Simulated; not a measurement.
## A series of single points on Cu₃Sn

System: Cu₃Sn (Immm, 4 atoms in the cell).
Method: DFT PBE, scalar-relativistic, plane waves, PAW, PAW set soft_1, no spin polarisation.

The 7 runs differ only in the geometry, by a strain of the cell at fixed fractional positions. Against run 4, the strain is εzz = η. The structure derives from a Materials Project entry.

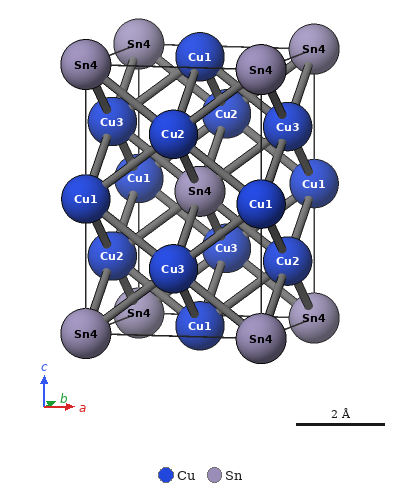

Figure 1. The structure of run 4 (ball-and-stick view of the cell 2 times as large as that of the calculation, set on its symmetry axes, seen slightly off an axis; atoms are numbered from 1 in the order of the input). An atom can appear more than once, as a periodic image.

**Input of run 4**
```yaml
crystal:
  lattice:
    - [-0.1541106517, 3.0822130336, 3.0822130336]
    - [3.0822130336, -0.1541106517, 3.0822130336]
    - [2.9281023819, 2.9281023819, 0.0]
  atoms:
    - { symbol: Cu, position: [0.5, 0.5, 0.5] }
    - { symbol: Cu, position: [0.75, 0.75, 0.75] }
    - { symbol: Cu, position: [0.25, 0.25, 0.25] }
    - { symbol: Sn, position: [0.0, 0.0, 0.0] }
basis:
  ecutwfc: 520.0
kpoints:
  mp_grid: { grid: [12, 12, 12] }
hamiltonian:
  xc: pbe
  pseudopotentials: { kind: paw, paw: { folder: soft_1 } }
scf:
  occupations: { method: gaussian, width: 0.15 }
output:
  forces: true
  stress: true
  eigenvalues: true
```

Command:
```bash
dft run input.yaml --threads 2 --pin off --max-ram 4096MiB --backend cpu --events-out ev --progress --plain --runs-dir out
```

Run 6 differs from it as follows:
```diff
-    - [-0.1541106517, 3.0822130336, 3.0822130336]
-    - [3.0822130336, -0.1541106517, 3.0822130336]
+    - [-0.1541106517, 3.0822130336, 3.308139249]
+    - [3.0822130336, -0.1541106517, 3.308139249]
```

**Results, with one run withheld**

```tsv
run	strain parameter η (%)	free energy per atom, from the lowest run given (meV)	pressure (GPa)
1	−11.0000	97.67	20.26
2	−7.3300	42.83	12.48
3	−3.6700	12.71	6.41
4	0.0000	0.00	1.61
5	3.6700	0.69	−2.19
6	7.3300	?	?
7	11.0000	31.50	−7.60
```

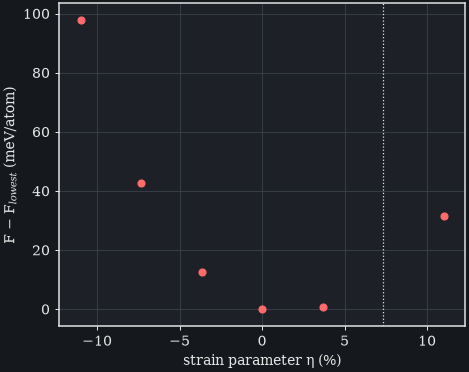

Figure 2. Free energy per atom of the runs given; the dotted line marks run 6.

Fit the runs given and predict run 6.

A cubic polynomial in the coordinate, fitted to the 6 runs given, misses them by at most 0.70 meV per atom. With x = η + 1.2217, it reads F = 1.9768 − 2.7044 x + 0.58687 x² − 0.013782 x³ (meV per atom). At run 6 it gives 13.15 meV per atom, and the run itself gives 11.93. The fit has its minimum at η = 1.3078 %. The fit misses that run by 1.22 meV per atom.

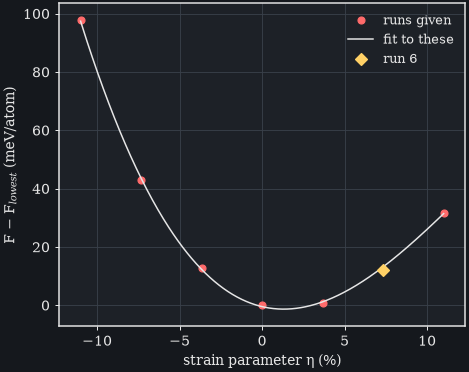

Figure 3. The fit and the withheld run.

**Output, shortened to warnings, some set-up lines, iterations and results (run 6)**
```
Basis set: ecut = 520 eV, 1703 PW (Γ), exchange–correlation on 72×72×64 points (8 copies of the dense FFT grid, shifted against one another)
Symmetry: 8 space group operations
k-points: 280 of 1728
Initial density: superposition of atomic densities (chi_scale 0.1, normalization cell, long waves kept (reshape's long-wave potential 0.00 eV rms))
[...]
SCF iter   1: F=—  HF=-25901.759974 eV  |F-HF|=—  |Δ(HF+E_count)|=         —  Δρ=1.94e-1  dr2=1.55e1  ethr=3.10e-3  ⟨swp⟩=6.5  Hψ=44877  notcnv=0  defer=9
SCF iter   2: F=—  HF=-25899.871517 eV  |F-HF|=—  |Δ(HF+E_count)|=    1.89e0  Δρ=5.66e-2  dr2=1.80e0  ethr=3.10e-3  ⟨swp⟩=2.0  Hψ=20643  notcnv=0  defer=543
SCF iter   3: F=—  HF=-25899.503199 eV  |F-HF|=—  |Δ(HF+E_count)|=   3.68e-1  Δρ=3.61e-2  dr2=7.63e-1  ethr=2.53e-3  ⟨swp⟩=2.0  Hψ=15374  notcnv=0  defer=537
SCF iter   4: F=—  HF=-25899.382314 eV  |F-HF|=—  |Δ(HF+E_count)|=   1.21e-1  Δρ=7.30e-3  dr2=4.02e-2  ethr=1.07e-3  ⟨swp⟩=2.0  Hψ=16960  notcnv=0  defer=537
SCF iter   5: F=—  HF=-25899.402015 eV  |F-HF|=—  |Δ(HF+E_count)|=   1.97e-2  Δρ=1.90e-3  dr2=1.23e-3  ethr=5.66e-5  ⟨swp⟩=2.0  Hψ=20097  notcnv=0  defer=535
SCF iter   6: F=—  HF=-25899.403181 eV  |F-HF|=—  |Δ(HF+E_count)|=   1.17e-3  Δρ=9.95e-4  dr2=3.31e-4  ethr=1.74e-6  ⟨swp⟩=2.0  Hψ=21467  notcnv=0  defer=535
SCF iter   7: F=—  HF=-25899.403086 eV  |F-HF|=—  |Δ(HF+E_count)|=   9.46e-5  Δρ=2.97e-4  dr2=5.04e-5  ethr=4.67e-7  ⟨swp⟩=2.0  Hψ=20872  notcnv=0  defer=535
SCF iter   8: F=—  HF=-25899.403087 eV  |F-HF|=—  |Δ(HF+E_count)|=   8.58e-7  Δρ=7.86e-5  dr2=5.39e-6  ethr=7.10e-8  ⟨swp⟩=2.2  Hψ=17325  notcnv=0  defer=535
SCF iter   9: F=—  HF=-25899.403088 eV  |F-HF|=—  |Δ(HF+E_count)|=   4.79e-7  Δρ=2.25e-5  dr2=3.87e-7  ethr=7.59e-9  ⟨swp⟩=2.0  Hψ=16735  notcnv=0  defer=535
SCF iter  10: F=—  HF=-25899.403087 eV  |F-HF|=—  |Δ(HF+E_count)|=   1.12e-7  Δρ=5.68e-6  dr2=1.73e-8  ethr=1.41e-10  ⟨swp⟩=10.2  Hψ=57844  notcnv=0
SCF iter  11: F=-25899.403087 eV  HF=-25899.403087 eV  |F-HF|=7.21e-9  |Δ(HF+E_count)|=   2.07e-9  Δρ=3.20e-6  dr2=6.11e-9  ethr=2.44e-11  ⟨swp⟩=4.0  Hψ=36810  notcnv=0
SCF 1 converged in 11 iterations: F = -25899.403087 eV  dr2 = 6.11e-9
SCF converged after 11 iterations
Free energy (F): -25899.403087 eV
Harris-Foulkes:  -25899.403087 eV  (|F-HF|=7.21e-9)
Internal energy: -25899.392890 eV  (E = F + TS)
E sigma→0 (E₀):  -25899.397989 eV
Entropy (-TS):   -0.010198 eV (-2.549 meV/atom)
Fermi energy:    14.223973 eV
--- Per-component energies (eV) ---
  E_band       = -1273.157982
  E_kinetic    = 946.588636
  E_local      = -15820.014090  (includes V_loc(G=0)·N_el)
  E_nonlocal   = 2830.876168
  E_hartree    = 6840.259736
  E_xc         = -329.102414
  E_vxc        = -342.652468  (∫ρ·V_xc dr)
  E_paw        = -9825.987453  (= ΣΔE_a)
  E_vpaw       = -2568.481034  (= ΣTr[D̂ρ^β])
  E_aug_tail   = 0.001159  (compensation charges beyond the density's cutoff)
  E_ewald      = -10542.014632
  E_smearing   = -0.010198  (= −TS)
  E_closure    = 0.000000  (closes the sum)
  Σ components = -25899.403087   (vs F -25899.403087, Δ=0.00e0)
--- Forces (eV/Å), atoms counted from 1 ---
  atom   1  Cu     0.00000000     0.00000000    -0.00000000
  atom   2  Cu     0.00000000     0.00000000    -0.22205313
  atom   3  Cu     0.00000000    -0.00000000     0.22205313
  atom   4  Sn     0.00000000     0.00000000     0.00000000
  max |Σ_I F_I| component: 5.55e-17 eV/Å
--- Stress (GPa, compression-positive) ---
       -5.431931       4.721272       0.000000
        4.721272      -5.431931      -0.000000
        0.000000      -0.000000      -4.757743
  P = ⅓ Tr σ = -5.2072 GPa (-52.072 kbar)
```

Timing: 7 timed runs behind this (PBE single point; inputs of 4 atoms) took 14 to 22 s of wall time each (median 17 s), on 2 threads of Intel Xeon 6975P-C (Granite Rapids). The hosts were shared, so the times are rough. The program was a development build.
